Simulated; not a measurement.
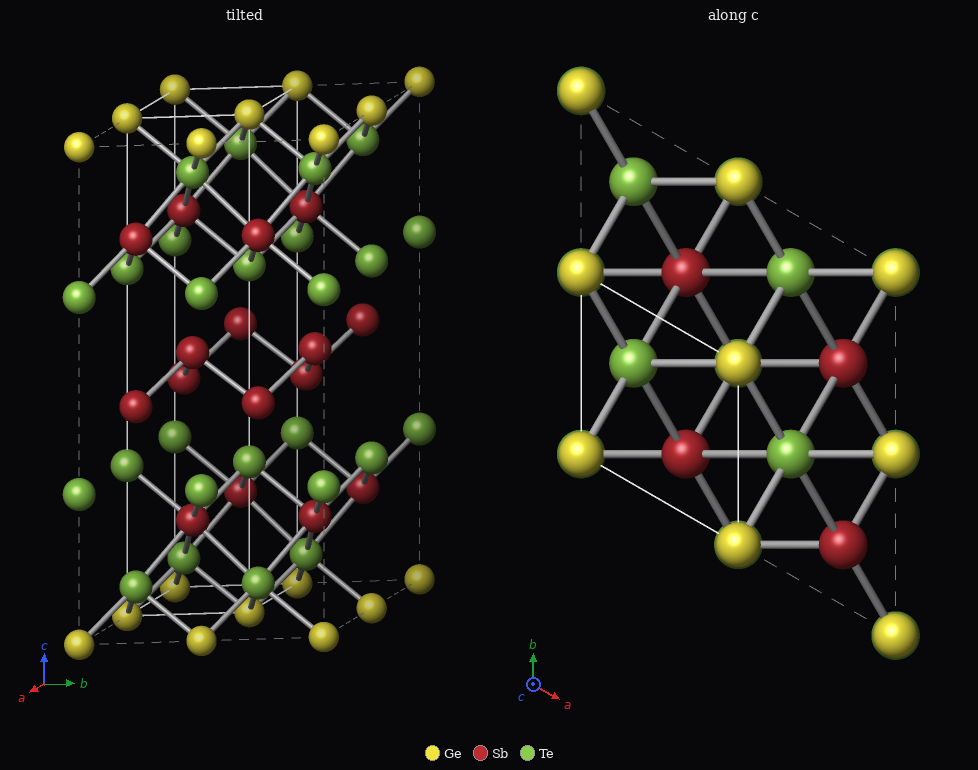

Crystal structure, ball-and-stick style, seen slightly off an axis and along the c axis. The drawing covers 2×2×1 cells, and the solid lines enclose one conventional unit cell.

Caption:

The compound is GeSb4Te4. It is primitive hexagonal, space group P-3m1 (No. 164). In the cell are 1 Ge, 4 Sb, 4 Te, which makes 1 formula unit. Counting atoms within bonding range gives coordination numbers of Ge 6, Sb 3 to 6 (mean 4.5) and Te 3 to 6 (mean 4.5).

The structure comes from a structure listed in the Materials Project. The cell was then strained or its atoms displaced on purpose. It went into a calculation with the program.

Timing: the run behind this (3 SCF iterations) needed 1.9 min of wall time on 2 threads of Intel Xeon 6975P-C (Granite Rapids). Shared host; development build.
